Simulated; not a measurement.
## Molecular dynamics, with input and output: C$_{5}$H$_{6}$Se (part 1 of 2)

C$_{5}$H$_{6}$Se, SMILES Cc1ccc[se]1, computed with RKS BLYP-d3bj/def2-SVP.

The geometry comes from this level: PBE0-D4/def2-TZVP. Figures and captions count atoms from 1; the log counts them from 0 in places.

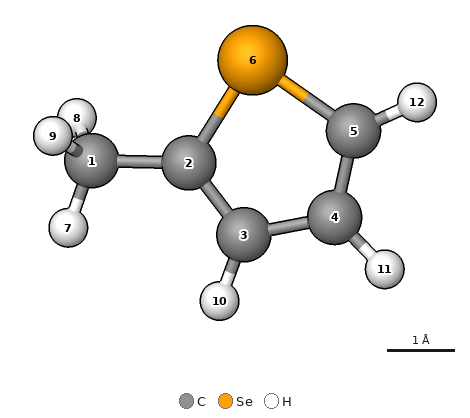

The starting structure (ball-and-stick view, seen at a tilt; atoms are numbered from 1 in the order of the input). Bond lengths as drawn: C–C 1.35 to 1.49 Å, C–H 1.08 to 1.09 Å and C–Se 1.85 to 1.87 Å.

Input file
```yaml
crystal:
  periodic: [false, false, false]
  atoms:
    - {symbol: C, position_ang: [-0.420679, -0.723351, 1.849715]}
    - {symbol: C, position_ang: [-0.207178, -0.086133, 0.522519]}
    - {symbol: C, position_ang: [0.618752, -0.495336, -0.475525]}
    - {symbol: C, position_ang: [0.624083, 0.311959, -1.648337]}
    - {symbol: C, position_ang: [-0.202288, 1.384766, -1.604915]}
    - {symbol: Se, position_ang: [-1.105942, 1.468456, 0.011379]}
    - {symbol: H, position_ang: [0.204003, -1.614586, 1.935857]}
    - {symbol: H, position_ang: [-1.460922, -1.027845, 1.993077]}
    - {symbol: H, position_ang: [-0.160405, -0.050717, 2.671404]}
    - {symbol: H, position_ang: [1.232225, -1.383877, -0.375029]}
    - {symbol: H, position_ang: [1.240620, 0.087529, -2.510389]}
    - {symbol: H, position_ang: [-0.362250, 2.129145, -2.369776]}
basis:
  gaussian: {orbitals: def2-SVP}
hamiltonian: {xc: {name: BLYP}, dispersion: d3bj}
md: {timestep: 1 fs, n_steps: 30, ensemble: nvt_langevin, temperature: 1000, initial_velocities: maxwell_boltzmann, friction: 0.01, seed: 797}
```

Machine: 2 CPU threads, shared host.

Run as:
```bash
dft run in.yaml --threads 2 --pin off --events-out ev --progress --plain --max-ram 32768MiB --backend cpu
```

Output
```
Functional definition: BLYP
  name "BLYP"
  cite "Becke, Phys. Rev. A 38, 3098 (1988) doi:10.1103/PhysRevA.38.3098"
  cite "Lee, Yang & Parr, Phys. Rev. B 37, 785 (1988) doi:10.1103/PhysRevB.37.785"
  parameter beta = 0.0042
  parameter a = 0.04918
  parameter b = 0.132
  parameter c = 0.2533
  parameter d = 0.349
  exchange = b88_x(beta = beta)
  correlation = lyp_c(a = a, b = b, c = c, d = d)
1484 factors; their error is unknown
mean field evaluation 1: about -70593.9714 eV, gradient 9.4e1 eV
mean field evaluation 2: about -70502.2050 eV, gradient 2.1e2 eV
mean field evaluation 4: about -70614.2055 eV, gradient 4.0e1 eV
mean field evaluation 8: about -70618.5115 eV, gradient 3.9e-1 eV
mean field evaluation 16: about -70618.3584 eV, gradient 5.7e-4 eV
mean field -70618.35835618 eV, -2595.1768027473 hartree, gradient 4.4e-5 eV, S^2 0.000000; 0 other end points of the search recorded, 0 dependent functions left out
the calculation of the forces begins
reference -70618.35867341 eV, -2595.1768144051 hartree; 35, 35 occupied and 97, 97 virtual orbitals, 1484 factors
md step     0: t =     0.00 fs  T =   916.7 K  F+E_penalty+E_count = -70619.07943641 eV  E_kin = 1.421860 eV  (31 SCF iters)
these checks for a lower state are left out or cut short: starts, cluster_reference, orbital_swaps, neighbouring_geometries, increment
1484 factors; their error is unknown
mean field -70618.31905600 eV, -2595.1753584922 hartree, gradient 1.1e-5 eV, S^2 0.000000; 0 other end points of the search recorded, 0 dependent functions left out
the calculation of the forces begins
reference -70618.31937427 eV, -2595.1753701885 hartree; 35, 35 occupied and 97, 97 virtual orbitals, 1484 factors
md step     1: t =     1.00 fs  T =   846.2 K  F+E_penalty+E_count = -70619.03733801 eV  E_kin = 1.312514 eV  (34 SCF iters, 3 dispersion substeps)
[... from here on the SCF iterations and repeated set-up lines of each step are left out, up to the last step ...]
md step     2: t =     2.00 fs  T =   698.0 K  F+E_penalty+E_count = -70618.85644229 eV  E_kin = 1.082694 eV  (34 SCF iters, 3 dispersion substeps)
md step     3: t =     3.00 fs  T =   576.9 K  F+E_penalty+E_count = -70618.67229984 eV  E_kin = 0.894784 eV  (33 SCF iters, 3 dispersion substeps)
md step     4: t =     4.00 fs  T =   501.6 K  F+E_penalty+E_count = -70618.57043172 eV  E_kin = 0.778104 eV  (34 SCF iters, 3 dispersion substeps)
md step     5: t =     5.00 fs  T =   540.9 K  F+E_penalty+E_count = -70618.57363273 eV  E_kin = 0.838945 eV  (34 SCF iters, 3 dispersion substeps)
md step     6: t =     6.00 fs  T =   565.3 K  F+E_penalty+E_count = -70618.61531781 eV  E_kin = 0.876808 eV  (35 SCF iters, 3 dispersion substeps)
md step     7: t =     7.00 fs  T =   551.6 K  F+E_penalty+E_count = -70618.56599277 eV  E_kin = 0.855525 eV  (35 SCF iters, 3 dispersion substeps)
md step     8: t =     8.00 fs  T =   458.4 K  F+E_penalty+E_count = -70618.36446789 eV  E_kin = 0.710995 eV  (34 SCF iters, 3 dispersion substeps)
md step     9: t =     9.00 fs  T =   327.8 K  F+E_penalty+E_count = -70618.18128045 eV  E_kin = 0.508488 eV  (35 SCF iters, 3 dispersion substeps)
md step    10: t =    10.00 fs  T =   403.2 K  F+E_penalty+E_count = -70618.25956799 eV  E_kin = 0.625427 eV  (35 SCF iters, 3 dispersion substeps)
md step    11: t =    11.00 fs  T =   504.3 K  F+E_penalty+E_count = -70618.43284498 eV  E_kin = 0.782272 eV  (35 SCF iters, 3 dispersion substeps)
md step    12: t =    12.00 fs  T =   540.5 K  F+E_penalty+E_count = -70618.44903003 eV  E_kin = 0.838362 eV  (35 SCF iters, 3 dispersion substeps)
md step    13: t =    13.00 fs  T =   461.2 K  F+E_penalty+E_count = -70618.33528137 eV  E_kin = 0.715387 eV  (35 SCF iters, 3 dispersion substeps)
md step    14: t =    14.00 fs  T =   389.5 K  F+E_penalty+E_count = -70618.23119109 eV  E_kin = 0.604155 eV  (35 SCF iters, 3 dispersion substeps)
md step    15: t =    15.00 fs  T =   380.0 K  F+E_penalty+E_count = -70618.20688227 eV  E_kin = 0.589373 eV  (35 SCF iters, 3 dispersion substeps)
md step    16: t =    16.00 fs  T =   423.4 K  F+E_penalty+E_count = -70618.28562944 eV  E_kin = 0.656782 eV  (35 SCF iters, 3 dispersion substeps)
md step    17: t =    17.00 fs  T =   520.3 K  F+E_penalty+E_count = -70618.41886103 eV  E_kin = 0.806995 eV  (34 SCF iters, 3 dispersion substeps)
md step    18: t =    18.00 fs  T =   567.4 K  F+E_penalty+E_count = -70618.46769578 eV  E_kin = 0.880150 eV  (34 SCF iters, 3 dispersion substeps)
md step    19: t =    19.00 fs  T =   471.2 K  F+E_penalty+E_count = -70618.32584987 eV  E_kin = 0.730939 eV  (35 SCF iters, 3 dispersion substeps)
md step    20: t =    20.00 fs  T =   396.6 K  F+E_penalty+E_count = -70618.19411979 eV  E_kin = 0.615112 eV  (35 SCF iters, 3 dispersion substeps)
md step    21: t =    21.00 fs  T =   522.3 K  F+E_penalty+E_count = -70618.31689827 eV  E_kin = 0.810088 eV  (35 SCF iters, 3 dispersion substeps)
md step    22: t =    22.00 fs  T =   681.3 K  F+E_penalty+E_count = -70618.52264629 eV  E_kin = 1.056709 eV  (34 SCF iters, 3 dispersion substeps)
md step    23: t =    23.00 fs  T =   712.7 K  F+E_penalty+E_count = -70618.57394355 eV  E_kin = 1.105528 eV  (33 SCF iters, 3 dispersion substeps)
md step    24: t =    24.00 fs  T =   700.2 K  F+E_penalty+E_count = -70618.47996192 eV  E_kin = 1.086080 eV  (34 SCF iters, 3 dispersion substeps)
md step    25: t =    25.00 fs  T =   680.1 K  F+E_penalty+E_count = -70618.33467356 eV  E_kin = 1.054914 eV  (34 SCF iters, 3 dispersion substeps)
md step    26: t =    26.00 fs  T =   661.3 K  F+E_penalty+E_count = -70618.24910500 eV  E_kin = 1.025711 eV  (33 SCF iters, 3 dispersion substeps)
md step    27: t =    27.00 fs  T =   718.9 K  F+E_penalty+E_count = -70618.26695537 eV  E_kin = 1.115090 eV  (33 SCF iters, 3 dispersion substeps)
md step    28: t =    28.00 fs  T =   758.3 K  F+E_penalty+E_count = -70618.34689085 eV  E_kin = 1.176269 eV  (33 SCF iters, 3 dispersion substeps)
md step    29: t =    29.00 fs  T =   823.7 K  F+E_penalty+E_count = -70618.41313016 eV  E_kin = 1.277642 eV  (34 SCF iters, 3 dispersion substeps)
these checks for a lower state are left out or cut short: starts, cluster_reference, orbital_swaps, neighbouring_geometries, increment
1484 factors; their error is unknown
mean field -70617.63694894 eV, -2595.1502915202 hartree, gradient 1.6e-5 eV, S^2 0.000000; 0 other end points of the search recorded, 0 dependent functions left out
the calculation of the forces begins
reference -70617.63726991 eV, -2595.1503033156 hartree; 35, 35 occupied and 97, 97 virtual orbitals, 1484 factors
1484 factors; their error is unknown
mean field evaluation 256: about -70497.1572 eV, gradient 2.0e2 eV
mean field -70617.63694894 eV, -2595.1502915202 hartree, gradient 2.1e-5 eV, S^2 0.000000; 1 other end points of the search recorded, 0 dependent functions left out
the calculation of the forces begins
reference -70617.63726991 eV, -2595.1503033156 hartree; 35, 35 occupied and 97, 97 virtual orbitals, 1484 factors
md step    30: t =    30.00 fs  T =   816.8 K  F+E_penalty+E_count = -70618.34910317 eV  E_kin = 1.266972 eV  (35 SCF iters, 3 dispersion substeps)
```

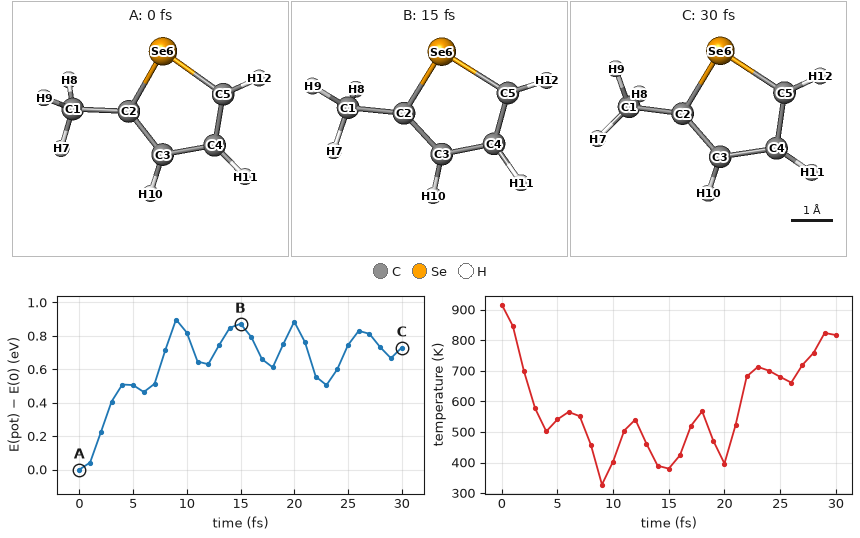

Frames of the molecular dynamics (ball-and-stick, seen at a tilt) above the curves, on which the letters mark them. The trajectory kept here has 31 frames over 30 fs. The temperature starts at 917 K, ranges from 328 to 917 K and averages 615 K over the second half. The potential energy ends 0.730 eV above its first value. After an unweighted best fit of the last frame on the first, the root-mean-square displacement is 0.34 Å, and H9 has moved furthest (0.61 Å).

```
Total energy: -70618.34942414 eV, -2595.1764745006 hartree
Atom 0 at    -0.560991    -0.778171     1.876339 Å, force     0.116647     2.553313    -0.323703 eV/Å
Atom 1 at    -0.118561    -0.029675     0.616194 Å, force     1.159663     0.028177    -2.385306 eV/Å
Atom 2 at     0.736824    -0.387923    -0.459600 Å, force    -1.593798     1.074669    -0.228912 eV/Å
Atom 3 at     0.688708     0.316104    -1.757021 Å, force    -3.133702     2.030665     2.932934 eV/Å
Atom 4 at    -0.265883     1.402694    -1.702005 Å, force     1.602807    -1.331740     0.290285 eV/Å
Atom 5 at    -1.108858     1.532435     0.003498 Å, force     0.307878    -0.194008    -0.087600 eV/Å
Atom 6 at     0.161558    -1.321719     2.524128 Å, force     0.109797     0.282801    -0.403411 eV/Å
Atom 7 at    -1.385077    -1.395414     1.581652 Å, force    -0.871011    -1.122158    -0.131531 eV/Å
Atom 8 at    -1.039526     0.095038     2.398457 Å, force     0.186160    -0.855185     0.801063 eV/Å
Atom 9 at     1.276768    -1.279616    -0.346549 Å, force     1.258934    -1.687872     0.123722 eV/Å
Atom 10 at     1.042952     0.026038    -2.720056 Å, force     1.059023    -0.475331    -0.722153 eV/Å
Atom 11 at    -0.395046     2.200111    -2.457377 Å, force    -0.202398    -0.303330     0.134613 eV/Å
Dipole moment:    -0.057015    -0.129137     0.068270 e Å
```

Trajectory as extended XYZ (Å, eV, eV/Å), 31 frames, from step=0 to step=30
```
12
Properties=species:S:1:pos:R:3:forces:R:3 step=0 time_fs=0.0 energy=-70619.07944 temperature=916.7
C    -0.4207   -0.7234    1.8497    0.0058   0.0300  -0.0532
C    -0.2072   -0.0861    0.5225   -0.2512  -0.0959   0.6206
C     0.6188   -0.4953   -0.4755    0.5113  -0.4028  -0.4026
C     0.6241    0.3120   -1.6483    0.5000  -0.4831  -0.2656
C    -0.2023    1.3848   -1.6049   -0.2792   0.5582  -0.2678
Se   -1.1059    1.4685    0.0114   -0.9150   0.8449   0.5417
H     0.2040   -1.6146    1.9359    0.2952  -0.4436   0.0729
H    -1.4609   -1.0278    1.9931   -0.5287  -0.1644   0.1212
H    -0.1604   -0.0507    2.6714    0.1127   0.3173   0.4560
H     1.2322   -1.3839   -0.3750    0.3148  -0.4506   0.0438
H     1.2406    0.0875   -2.5104    0.3263  -0.1246  -0.4473
H    -0.3623    2.1291   -2.3698   -0.0920   0.4146  -0.4197
12
Properties=species:S:1:pos:R:3:forces:R:3 step=1 time_fs=1.0 energy=-70619.03734 temperature=846.2
C    -0.4253   -0.7229    1.8572   -1.4679  -0.4876   0.1203
C    -0.2058   -0.0755    0.5417    0.1098  -0.2435  -0.0973
C     0.6121   -0.4947   -0.4775    1.0199  -1.2401   0.0997
C     0.6200    0.3128   -1.6454    1.1674  -0.5432  -1.0913
C    -0.2035    1.3908   -1.6149   -0.2045   0.0335   0.2089
Se   -1.1035    1.4673    0.0099   -0.9901   1.0091   0.4727
H     0.2102   -1.6053    1.9089    0.3838  -0.5194   0.2001
H    -1.5107   -1.0966    1.9665    1.0412   0.4571   0.0455
H    -0.1860   -0.0633    2.7028   -0.0353   0.1579   0.3051
H     1.2595   -1.4111   -0.4061   -0.4624   0.5662   0.0925
H     1.2972    0.1015   -2.5073   -0.3983   0.0349   0.3341
H    -0.3655    2.1097   -2.3870   -0.1637   0.7751  -0.6903
12
Properties=species:S:1:pos:R:3:forces:R:3 step=2 time_fs=2.0 energy=-70618.85644 temperature=698.0
C    -0.4309   -0.7231    1.8639   -1.9546  -1.0027   0.4096
C    -0.2041   -0.0670    0.5613    0.4045  -0.3135  -0.8306
C     0.6067   -0.4944   -0.4788    1.2613  -1.6605   0.5219
C     0.6167    0.3131   -1.6413    1.7373  -0.4562  -1.7807
C    -0.2049    1.3968   -1.6247   -0.1720  -0.2072   0.3941
Se   -1.1009    1.4663    0.0083   -1.0647   1.1476   0.4214
H     0.2245   -1.6038    1.8835    0.2018  -0.2655   0.3282
H    -1.5488   -1.1566    1.9396    1.9119   0.9045   0.1043
H    -0.2082   -0.0680    2.7366   -0.1982  -0.1716  -0.0617
H     1.2802   -1.4281   -0.4344   -0.9233   1.1222   0.1982
H     1.3514    0.1213   -2.5040   -1.0404   0.0976   0.9350
H    -0.3692    2.1004   -2.4106   -0.1635   0.8055  -0.6397
12
Properties=species:S:1:pos:R:3:forces:R:3 step=3 time_fs=3.0 energy=-70618.67230 temperature=576.9
C    -0.4381   -0.7254    1.8710   -1.8564  -1.4742   0.5489
C    -0.2019   -0.0596    0.5784    0.6482  -0.3905  -1.4298
C     0.6033   -0.4956   -0.4803    1.2392  -1.6564   0.8198
C     0.6156    0.3133   -1.6382    2.0380  -0.2306  -2.1809
C    -0.2065    1.4033   -1.6347   -0.1412  -0.2291   0.2608
Se   -1.0986    1.4654    0.0067   -1.1187   1.2576   0.3674
H     0.2438   -1.6074    1.8622   -0.1308   0.1365   0.4589
H    -1.5704   -1.2040    1.9100    2.2878   1.1581   0.2271
H    -0.2320   -0.0742    2.7693   -0.3061  -0.4586  -0.4182
H     1.2896   -1.4325   -0.4647   -1.0833   1.2638   0.3462
H     1.3974    0.1412   -2.4967   -1.4831   0.0865   1.2621
H    -0.3747    2.1002   -2.4417   -0.0934   0.5371  -0.2622
12
Properties=species:S:1:pos:R:3:forces:R:3 step=4 time_fs=4.0 energy=-70618.57043 temperature=501.6
C    -0.4471   -0.7292    1.8768   -1.5836  -1.7252   0.5819
C    -0.1985   -0.0527    0.5940    0.8548  -0.4653  -1.9700
C     0.6016   -0.4987   -0.4822    0.9929  -1.2996   1.0196
C     0.6160    0.3124   -1.6377    2.0364   0.1000  -2.2443
C    -0.2092    1.4099   -1.6446   -0.0757  -0.1752  -0.0811
Se   -1.0969    1.4650    0.0050   -1.1401   1.3276   0.3105
H     0.2587   -1.6067    1.8490   -0.3517   0.3602   0.5582
H    -1.5717   -1.2356    1.8816    2.2968   1.2408   0.3434
H    -0.2592   -0.0875    2.7971   -0.3451  -0.5949  -0.6478
H     1.2870   -1.4270   -0.4959   -1.0006   1.0916   0.5066
H     1.4327    0.1600   -2.4806   -1.6994   0.0258   1.3103
H    -0.3822    2.1053   -2.4787    0.0154   0.1143   0.3128
12
Properties=species:S:1:pos:R:3:forces:R:3 step=5 time_fs=5.0 energy=-70618.57363 temperature=540.9
C    -0.4574   -0.7335    1.8811   -1.1132  -1.7447   0.5843
C    -0.1947   -0.0467    0.6075    1.0227  -0.5140  -2.4647
C     0.6010   -0.5036   -0.4849    0.4961  -0.6146   1.2275
C     0.6171    0.3096   -1.6388    1.7523   0.5047  -2.0162
C    -0.2128    1.4162   -1.6558    0.0346  -0.1820  -0.4213
Se   -1.0955    1.4653    0.0039   -1.1242   1.3626   0.2214
H     0.2694   -1.6000    1.8425   -0.4518   0.4235   0.6253
H    -1.5487   -1.2502    1.8595    1.9116   1.1217   0.4070
H    -0.2911   -0.1069    2.8196   -0.3153  -0.5980  -0.7617
H     1.2742   -1.4124   -0.5222   -0.6728   0.6065   0.6311
H     1.4564    0.1750   -2.4489   -1.6588  -0.0602   1.0553
H    -0.3873    2.1126   -2.5195    0.1187  -0.3056   0.9120
12
Properties=species:S:1:pos:R:3:forces:R:3 step=6 time_fs=6.0 energy=-70618.61532 temperature=565.3
C    -0.4689   -0.7389    1.8864   -0.2225  -1.4351   0.4394
C    -0.1908   -0.0414    0.6181    1.1422  -0.5796  -2.8068
C     0.6014   -0.5093   -0.4887   -0.2385   0.3612   1.4910
C     0.6204    0.3062   -1.6404    1.1117   0.9427  -1.4895
C    -0.2164    1.4214   -1.6678    0.2163  -0.3859  -0.5141
Se   -1.0946    1.4659    0.0029   -1.0778   1.3683   0.1058
H     0.2776   -1.5892    1.8397   -0.4756   0.3892   0.6815
H    -1.5054   -1.2494    1.8408    0.9884   0.7052   0.4215
H    -0.3270   -0.1308    2.8378   -0.2365  -0.4980  -0.7609
H     1.2542   -1.3926   -0.5429   -0.1066  -0.1831   0.7017
H     1.4661    0.1858   -2.4025   -1.2599  -0.1657   0.4620
H    -0.3865    2.1163   -2.5529    0.1587  -0.5191   1.2683
12
Properties=species:S:1:pos:R:3:forces:R:3 step=7 time_fs=7.0 energy=-70618.56599 temperature=551.6
C    -0.4807   -0.7456    1.8932    1.1923  -0.6673   0.1570
C    -0.1853   -0.0360    0.6264    1.1688  -0.6455  -2.9627
C     0.6017   -0.5133   -0.4926   -0.9740   1.3349   1.7447
C     0.6253    0.3029   -1.6428   -0.0325   1.4421  -0.6133
C    -0.2202    1.4264   -1.6801    0.4626  -0.8005  -0.3028
Se   -1.0936    1.4666    0.0017   -1.0187   1.3676  -0.0080
H     0.2837   -1.5721    1.8417   -0.3939   0.2195   0.7193
H    -1.4539   -1.2422    1.8200   -0.5437  -0.0628   0.3653
H    -0.3635   -0.1569    2.8505   -0.1592  -0.3202  -0.6347
H     1.2303   -1.3773   -0.5586    0.5235  -1.0406   0.7190
H     1.4590    0.1969   -2.3524   -0.3543  -0.3276  -0.4950
H    -0.3797    2.1163   -2.5718    0.1292  -0.4997   1.3114
12
Properties=species:S:1:pos:R:3:forces:R:3 step=8 time_fs=8.0 energy=-70618.36447 temperature=458.4
C    -0.4914   -0.7525    1.9006    2.8568   0.3753  -0.2423
C    -0.1773   -0.0296    0.6318    1.0606  -0.7432  -2.8821
C     0.6004   -0.5148   -0.4951   -1.3988   1.9720   1.8747
C     0.6309    0.3006   -1.6459   -1.5659   1.9373   0.5116
C    -0.2241    1.4318   -1.6924    0.7615  -1.4042   0.1630
Se   -1.0930    1.4672    0.0002   -0.9591   1.3823  -0.1180
H     0.2857   -1.5527    1.8517   -0.2020  -0.0353   0.7205
H    -1.4076   -1.2377    1.8017   -2.3993  -1.0478   0.1669
H    -0.4006   -0.1836    2.8548   -0.0867  -0.0347  -0.3114
H     1.2068   -1.3730   -0.5686    0.9487  -1.6195   0.7091
H     1.4459    0.2067   -2.3077    0.9370  -0.5120  -1.6682
H    -0.3692    2.1114   -2.5790    0.0472  -0.2701   1.0763
12
Properties=species:S:1:pos:R:3:forces:R:3 step=9 time_fs=9.0 energy=-70618.18128 temperature=327.8
C    -0.4999   -0.7584    1.9072    3.8099   1.0880  -0.7188
C    -0.1665   -0.0223    0.6339    0.8317  -0.8730  -2.5888
C     0.5976   -0.5145   -0.4964   -1.2895   1.9649   1.8593
C     0.6354    0.2999   -1.6486   -2.6641   2.2486   1.2486
C    -0.2269    1.4368   -1.7041    1.0213  -2.0864   0.8343
Se   -1.0927    1.4681   -0.0013   -0.9002   1.4032  -0.2186
H     0.2845   -1.5363    1.8725    0.0316  -0.2870   0.6678
H    -1.3824   -1.2442    1.7853   -3.5290  -1.7016  -0.0715
H    -0.4368   -0.2099    2.8550   -0.0457   0.3185   0.1195
H     1.1942   -1.3803   -0.5719    0.9393  -1.5895   0.7056
H     1.4411    0.2111   -2.2817    1.8515  -0.6239  -2.4344
H    -0.3606    2.1010   -2.5779   -0.0568   0.1382   0.5970
12
Properties=species:S:1:pos:R:3:forces:R:3 step=10 time_fs=10.0 energy=-70618.25957 temperature=403.2
C    -0.5053   -0.7626    1.9124    2.9903   0.8237  -1.3110
C    -0.1531   -0.0152    0.6341    0.5112  -0.9883  -2.1684
C     0.5941   -0.5132   -0.4959   -0.6896   1.2909   1.7043
C     0.6356    0.3009   -1.6507   -2.4566   2.2434   1.0130
C    -0.2282    1.4403   -1.7150    1.1648  -2.6589   1.5440
Se   -1.0921    1.4694   -0.0023   -0.8415   1.4233  -0.2906
H     0.2839   -1.5230    1.9028    0.2345  -0.4969   0.5782
H    -1.3914   -1.2691    1.7688   -2.7922  -1.3541  -0.0865
H    -0.4720   -0.2334    2.8572   -0.0525   0.6347   0.4768
H     1.1924   -1.4030   -0.5680    0.4891  -0.8913   0.7054
H     1.4521    0.2082   -2.2812    1.5886  -0.5901  -2.2187
H    -0.3538    2.0939   -2.5723   -0.1462   0.5635   0.0536
```

The run behind this (12 atoms in its input) took 71 s (wall time) on 2 threads of AMD EPYC 7R13. The machine was shared, so the time is rough. The program was a development build.
